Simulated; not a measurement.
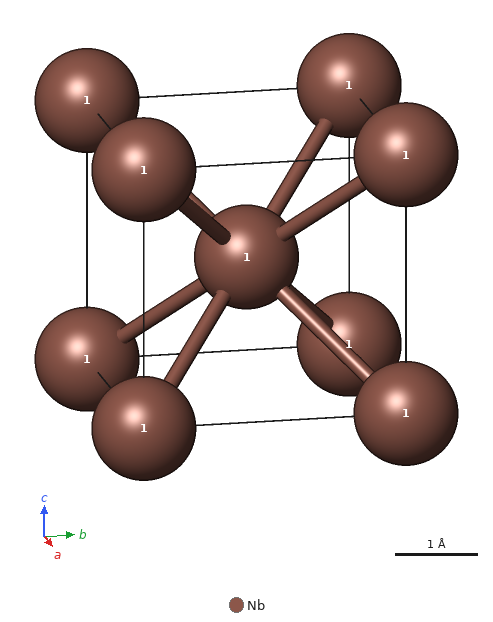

The starting structure (ball-and-stick view of the cell 2 times as large as that of the calculation, set on its symmetry axes, seen slightly off an axis; atoms are numbered from 1 in the order of the input). Near neighbours in the crystal (not all of them lie inside the picture): Nb has 8 Nb at 2.86 Å.

**Run report: Nb, geometry relaxation**

Nb (1 atom in the cell), computed with DFT, PBE, PAW with the program's default frozen-core files, scalar-relativistic, no spin polarisation.

The structure derives from an entry of the Crystallography Open Database. It belongs to a series of runs on one base structure; here: relaxed, PAW files. Figures and captions count atoms from 1; the log counts them from 0 in places.

**Input file**
```yaml
crystal:
  lattice:
    - [-1.6502, 1.6502, 1.6502]
    - [1.6502, -1.6502, 1.6502]
    - [1.6502, 1.6502, -1.6502]
  atoms:
    - { symbol: Nb, position: [0.0, 0.0, 0.0] }
kpoints:
  mp_grid: { grid: [22, 22, 22] }
scf:
  occupations: { method: fermi_dirac, width: 0.05 }
hamiltonian:
  xc: pbe
  pseudopotentials: { kind: paw }
output:
  forces: true
  stress: true
relax:
  f_tol: 0.003
  max_steps: 80
  cell: {}
```

Hardware: 1 thread of Intel Xeon (Granite Rapids), 128 GiB of memory available, shared host.

Run as:
```bash
dft run input.yaml --threads 1 --pin off --max-ram 3072MiB --backend cpu --events-out ev --progress --plain --runs-dir out
```

**What the program printed**
```
Engine: dft, x86_64-unknown-linux-gnu
Pseudopotentials: kind: paw
Pseudopotential: Nb, paw, valence charge 13, recommended cutoff 420 eV (normal), Nb.paw
Functional definition: PBE
  parameter kappa = 0.804
  parameter beta = 0.06672455060314922
  exchange = pbe_x(kappa = kappa, mu = beta*pi^2/3)
  correlation = pbe_c(beta = beta)
Crystal: 1 atoms, lattice volume = 17.975 Å³
Basis set: ecut = 420 eV, 369 PW (Γ), exchange–correlation on 40×40×40 points (8 copies of the dense FFT grid, shifted against one another)
Bands: 11, of which v1, the nominal top of the filled ones, is band 7 counted from 1 (6 counted from 0)
Symmetry: 48 space group operations
Space group: Im-3m (ITA 229), of the structure as read, at distance tolerance 2.6e-5 Å
k-points: 328 of 10648
Non-local potential: Nb, projectors of the file, l = 0: 3, l = 1: 2, l = 2: 2, l = 3: 1
PAW form: soft (Blöchl's): semilocal exchange-correlation on the pseudo side does not see the compensation charge
PAW one-centre angular grid: Nb, 590 points (default); XC on 64 Gauss nodes
Initial density: superposition of atomic densities (neutral atoms: chi_scale 0, normalization atom), corrected by the library's trained network
Initial wavefunctions: pseudopotential atomic-orbital guess
Functional: x = pbe(κ = 0.804, μ = 0.2195149727645171), c = pbe(β = 0.06672455060314922)
SCF iter   1: F=—  HF=-4552.289539 eV  |F-HF|=—  |Δ(HF+E_count)|=         —  Δρ=3.78e-3  dr2=1.99e-3  ethr=1.77e-3  ⟨swp⟩=5.0  Hψ=21091  notcnv=0
preconditioner: auto → none  [metal: Δε(μ)=0.016 eV  Ē_g=7.631 eV  σ=0.050 eV  W_gap=0.08  n_scr=0 (ndim 8)  ℏωp=19.6 eV  f_vac=0.000  D(μ)=1.52/eV (n_scr^D=18)]
SCF iter   2: F=—  HF=-4552.289187 eV  |F-HF|=—  |Δ(HF+E_count)|=   3.52e-4  Δρ=1.51e-3  dr2=1.92e-4  ethr=1.53e-5  ⟨swp⟩=2.2  Hψ=7564  notcnv=0
SCF iter   3: F=—  HF=-4552.289197 eV  |F-HF|=—  |Δ(HF+E_count)|=   1.08e-5  Δρ=4.63e-4  dr2=1.95e-5  ethr=1.48e-6  ⟨swp⟩=1.0  Hψ=3568  notcnv=0
SCF iter   4: F=—  HF=-4552.289200 eV  |F-HF|=—  |Δ(HF+E_count)|=   2.23e-6  Δρ=3.12e-5  dr2=4.43e-8  ethr=1.50e-7  ⟨swp⟩=1.0  Hψ=3568  notcnv=0
iter 5 did not close the SCF: its close was put off for the readings that it lacked (scf_convergence_deferred on its scf_iter line)
SCF iter   5: F=-4552.289200 eV  HF=-4552.289200 eV  |F-HF|=2.00e-11  |Δ(HF+E_count)|=   4.63e-8  Δρ=2.40e-6  dr2=3.00e-10  ethr=3.41e-10  ⟨swp⟩=2.1  Hψ=5714  notcnv=0
SCF iter   6: F=-4552.289200 eV  HF=-4552.289200 eV  |F-HF|=1.00e-11  |Δ(HF+E_count)|=  2.00e-11  Δρ=5.00e-7  dr2=9.33e-12  ethr=2.31e-12  ⟨swp⟩=1.0  Hψ=8636  notcnv=0
SCF 1 converged in 6 iterations: F = -4552.289200 eV  dr2 = 9.33e-12
  greatest PAW one-centre occupation: 0.998 electrons in one spin orbital (limit 2), on the Nb atom at site 0 (counted from 0), in its partial waves of l = 0
relax step   1: F+E_penalty+E_count = -4552.28919962 eV  Δ(F+E_penalty+E_count) = +0.000e0 eV  max|allowed force component| = 0.000e0 eV/Å  Δτ_max = 0.0000 Å  P = +1.602 GPa  Ω = 17.975 Å³  (6 SCF iters, dr2 threshold 1.00e-7 eV, accepted)
Crystal: 1 atoms, lattice volume = 18.546 Å³
Initial density: handed on by an earlier stage of this run
Initial wavefunctions: those handed on with the density
iter 1 solved again at ethr=7.49e-7 eV; its pass at ethr=3.10e-3 eV (dr2=9.74e-5 eV) is discarded
SCF iter   1: F=—  HF=-4552.285234 eV  |F-HF|=—  |Δ(HF+E_count)|=         —  Δρ=1.14e-3  dr2=9.52e-5  ethr=7.49e-7  ⟨swp⟩=1.5  Hψ=26839  notcnv=0
preconditioner: auto → none  [metal: Δε(μ)=0.005 eV  Ē_g=7.391 eV  σ=0.050 eV  W_gap=0.03  n_scr=0 (ndim 8)  ℏωp=19.3 eV  f_vac=0.000  D(μ)=1.58/eV (n_scr^D=18)]
SCF iter   2: F=—  HF=-4552.285276 eV  |F-HF|=—  |Δ(HF+E_count)|=   4.23e-5  Δρ=5.44e-4  dr2=2.05e-5  ethr=7.32e-7  ⟨swp⟩=1.0  Hψ=3608  notcnv=0
SCF iter   3: F=—  HF=-4552.285293 eV  |F-HF|=—  |Δ(HF+E_count)|=   1.76e-5  Δρ=9.41e-5  dr2=1.08e-6  ethr=1.57e-7  ⟨swp⟩=2.0  Hψ=5268  notcnv=0
SCF iter   4: F=-4552.285293 eV  HF=-4552.285293 eV  |F-HF|=1.98e-9  |Δ(HF+E_count)|=   1.61e-7  Δρ=1.33e-5  dr2=8.34e-9  ethr=7.69e-10  ⟨swp⟩=2.7  Hψ=13062  notcnv=0
SCF 2 converged in 4 iterations: F = -4552.285293 eV  dr2 = 8.34e-9
relax step   2: F+E_penalty+E_count = -4552.28529332 eV  Δ(F+E_penalty+E_count) = +3.906e-3 eV  max|allowed force component| = 0.000e0 eV/Å  Δτ_max = 0.0000 Å  P = -3.608 GPa  Ω = 18.546 Å³  energy of the carried Pulay correction = -1.058e-4 eV  (4 SCF iters, dr2 threshold 1.00e-7 eV, rejected (line search))
Crystal: 1 atoms, lattice volume = 18.147 Å³
iter 1 solved again at ethr=2.72e-7 eV; its pass at ethr=3.10e-3 eV (dr2=3.53e-5 eV) is discarded
SCF iter   1: F=—  HF=-4552.289967 eV  |F-HF|=—  |Δ(HF+E_count)|=         —  Δρ=7.89e-4  dr2=4.38e-5  ethr=2.72e-7  ⟨swp⟩=2.7  Hψ=27698  notcnv=0
preconditioner: auto → none  [metal: Δε(μ)=0.013 eV  Ē_g=7.547 eV  σ=0.050 eV  W_gap=0.06  n_scr=0 (ndim 8)  ℏωp=19.5 eV  f_vac=0.000  D(μ)=1.54/eV (n_scr^D=18)]
SCF iter   2: F=—  HF=-4552.289986 eV  |F-HF|=—  |Δ(HF+E_count)|=   1.95e-5  Δρ=3.79e-4  dr2=9.69e-6  ethr=2.72e-7  ⟨swp⟩=1.0  Hψ=3608  notcnv=0
SCF iter   3: F=—  HF=-4552.289994 eV  |F-HF|=—  |Δ(HF+E_count)|=   8.08e-6  Δρ=6.27e-5  dr2=5.10e-7  ethr=7.45e-8  ⟨swp⟩=2.0  Hψ=5328  notcnv=0
SCF iter   4: F=—  HF=-4552.289994 eV  |F-HF|=—  |Δ(HF+E_count)|=   1.28e-7  Δρ=9.04e-6  dr2=4.35e-9  ethr=3.92e-9  ⟨swp⟩=2.3  Hψ=5367  notcnv=0
SCF iter   5: F=—  HF=-4552.289994 eV  |F-HF|=—  |Δ(HF+E_count)|=  9.92e-10  Δρ=1.17e-6  dr2=2.82e-10  ethr=3.35e-11  ⟨swp⟩=2.4  Hψ=4824  notcnv=0
SCF iter   6: F=-4552.289994 eV  HF=-4552.289994 eV  |F-HF|=9.09e-13  |Δ(HF+E_count)|=  9.82e-11  Δρ=1.38e-7  dr2=3.16e-12  ethr=1.00e-12  ⟨swp⟩=3.9  Hψ=15625  notcnv=0
SCF 3 converged in 6 iterations: F = -4552.289994 eV  dr2 = 3.16e-12
relax step   3: F+E_penalty+E_count = -4552.28999433 eV  Δ(F+E_penalty+E_count) = -7.947e-4 eV  max|allowed force component| = 0.000e0 eV/Å  Δτ_max = 0.0000 Å  P = -0.046 GPa  Ω = 18.147 Å³  energy of the carried Pulay correction = -3.217e-5 eV  (6 SCF iters, accepted)
Initial wavefunctions: pseudopotential atomic-orbital guess (no wavefunctions were taken with the density)
iter 1 solved again at ethr=2.42e-8 eV; its pass at ethr=3.10e-3 eV (dr2=3.14e-6 eV) is discarded
SCF iter   1: F=—  HF=-4552.290027 eV  |F-HF|=—  |Δ(HF+E_count)|=         —  Δρ=5.31e-5  dr2=1.61e-8  ethr=2.42e-8  ⟨swp⟩=3.1  Hψ=31780  notcnv=0
preconditioner: auto → none  [metal: Δε(μ)=0.013 eV  Ē_g=7.548 eV  σ=0.050 eV  W_gap=0.06  n_scr=0 (ndim 8)  ℏωp=19.5 eV  f_vac=0.000  D(μ)=1.54/eV (n_scr^D=18)]
SCF iter   2: F=—  HF=-4552.290027 eV  |F-HF|=—  |Δ(HF+E_count)|=   7.25e-7  Δρ=2.65e-5  dr2=3.75e-9  ethr=1.24e-10  ⟨swp⟩=1.9  Hψ=4438  notcnv=0
SCF iter   3: F=—  HF=-4552.290027 eV  |F-HF|=—  |Δ(HF+E_count)|=   2.43e-7  Δρ=1.24e-6  dr2=8.83e-11  ethr=2.89e-11  ⟨swp⟩=1.9  Hψ=4340  notcnv=0
SCF iter   4: F=-4552.290027 eV  HF=-4552.290027 eV  |F-HF|=1.27e-11  |Δ(HF+E_count)|=  3.66e-10  Δρ=2.39e-7  dr2=1.46e-12  ethr=1.00e-12  ⟨swp⟩=5.0  Hψ=13022  notcnv=0
SCF 4 converged in 4 iterations: F = -4552.290027 eV  dr2 = 1.46e-12
relax step   4: F+E_penalty+E_count = -4552.29002748 eV  Δ(F+E_penalty+E_count) = -3.315e-5 eV  max|allowed force component| = 0.000e0 eV/Å  Δτ_max = 0.0000 Å  P = -0.047 GPa  Ω = 18.147 Å³  stress off target by 4.66e-2 GPa  SCF on the basis re-selected at this cell (its energy is not comparable with the rows above)  (4 SCF iters)
```

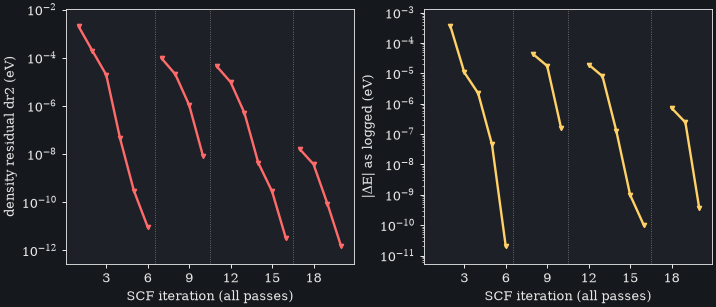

Convergence of the self-consistent field: density residual dr2 and size of the energy change against the SCF iteration. The dotted lines part the SCF passes of the relaxation: geometry steps, rejected trials and re-solves on a re-selected basis. The passes take 6, 4, 6 and 4 iterations.

```
basis re-selected at this cell: Δ(F+E_penalty+E_count) = -3.315e-5 eV, ΔP = -0.000 GPa vs the last step (what re-selecting the basis moved, of the pressure what is left beyond the Pulay correction that the steps carried, after the strain that the cell walked since its last selection, with what the two solves' SCF thresholds leave and, on support functions, any second-order correction that the steps lacked; it is no measure of the basis error at this ecutwfc). This SCF's stress stands 4.66e-2 GPa from its target on what of the cell is left free (relax.cell.stress_tol is 5.00e-2 GPa) and its largest allowed force component is 0.00e0 eV/Å (relax.f_tol is 3.00e-3 eV/Å): within both
SCF converged after 4 iterations
Free energy (F): -4552.290027 eV
Harris-Foulkes:  -4552.290027 eV  (|F-HF|=1.27e-11)
Internal energy: -4552.277244 eV  (E = F + TS)
E sigma→0 (E₀):  -4552.283636 eV
Entropy (-TS):   -0.012783 eV (-12.783 meV/atom)
Fermi energy:    17.614464 eV
--- Per-component energies (eV) ---
  E_band       = -69.380473
  E_kinetic    = 394.950274
  E_local      = -697.759469  (includes V_loc(G=0)·N_el)
  E_nonlocal   = 119.884765
  E_hartree    = 217.162027
  E_xc         = -175.661161
  E_vxc        = -213.113354  (∫ρ·V_xc dr)
  E_paw        = -3073.409448  (= ΣΔE_a)
  E_vpaw       = -107.666751  (= ΣTr[D̂ρ^β])
  E_aug_tail   = 0.000006  (compensation charges beyond the density's cutoff)
  E_ewald      = -1337.444238
  E_smearing   = -0.012783  (= −TS)
  E_closure    = 0.000000  (closes the sum)
  Σ components = -4552.290027   (vs F -4552.290027, Δ=0.00e0)
--- Forces (eV/Å), atoms counted from 1 ---
  atom   1  Nb    -0.00000000     0.00000000    -0.00000000
  max |Σ_I F_I| component: 6.37e-32 eV/Å
--- Stress (GPa, compression-positive) ---
       -0.046586       0.000000      -0.000000
        0.000000      -0.046586       0.000000
        0.000000      -0.000000      -0.046586
  P = ⅓ Tr σ = -0.0466 GPa (-0.466 kbar)
--- Relaxed structure (3 steps of the walk, 2 accepted, 1 SCFs on fresh bases) ---
  F+E_penalty+E_count = -4552.29002748 eV   max|allowed force component| = 0.000e0 eV/Å   (the final SCF, on the basis selected at the relaxed cell)
  cell:  # Å, volume = 18.1467 Å³
    - [-1.6554373320088271, 1.6554373320088271, 1.6554373320088271]
    - [1.6554373320088271, -1.6554373320088271, 1.6554373320088271]
    - [1.6554373320088271, 1.6554373320088271, -1.6554373320088271]
  atoms:
    - { symbol: Nb, position: [0.0, 0.0, 0.0] }
```

**Trajectory as extended XYZ (Å, eV, eV/Å), 4 frames, from step=1 to step=4**
```
1
Lattice="-1.6502 1.6502 1.6502 1.6502 -1.6502 1.6502 1.6502 1.6502 -1.6502" Properties=species:S:1:pos:R:3:forces:R:3 step=1 energy=-4552.28920 pressure_GPa=1.60
Nb    0.0000    0.0000    0.0000    0.0000   0.0000   0.0000
1
Lattice="-1.6675 1.6675 1.6675 1.6675 -1.6675 1.6675 1.6675 1.6675 -1.6675" Properties=species:S:1:pos:R:3:forces:R:3 step=2 energy=-4552.28529 pressure_GPa=-3.61 accepted=F
Nb    0.0000    0.0000    0.0000    0.0000   0.0000   0.0000
1
Lattice="-1.6554 1.6554 1.6554 1.6554 -1.6554 1.6554 1.6554 1.6554 -1.6554" Properties=species:S:1:pos:R:3:forces:R:3 step=3 energy=-4552.28999 pressure_GPa=-0.05
Nb    0.0000    0.0000    0.0000    0.0000   0.0000   0.0000
1
Lattice="-1.6554 1.6554 1.6554 1.6554 -1.6554 1.6554 1.6554 1.6554 -1.6554" Properties=species:S:1:pos:R:3:forces:R:3 step=4 energy=-4552.29003 pressure_GPa=-0.05
Nb    0.0000    0.0000    0.0000    0.0000   0.0000   0.0000
```

**Summary**

```json
{"quantity": "outcome", "value": "converged"}
{"quantity": "space group (tolerance 0.01 Å)", "value": "Im-3m (229)"}
{"quantity": "electrons treated", "value": "13"}
{"quantity": "free energy", "value": "−4552.2900 eV"}
{"quantity": "Fermi energy", "value": "17.614 eV"}
{"quantity": "pressure", "value": "−0.05 GPa"}
{"quantity": "final volume", "value": "18.15 Å³"}
{"quantity": "largest force (length of the vector) at the end", "value": "under 0.001 eV/Å"}
{"quantity": "final cell", "value": "a = 2.867 Å, b = 2.867 Å, c = 2.867 Å, α = 109.47°, β = 109.47°, γ = 109.47°"}
{"quantity": "wall time", "value": "6 s"}
{"quantity": "peak memory", "value": "0.39 GiB"}
```
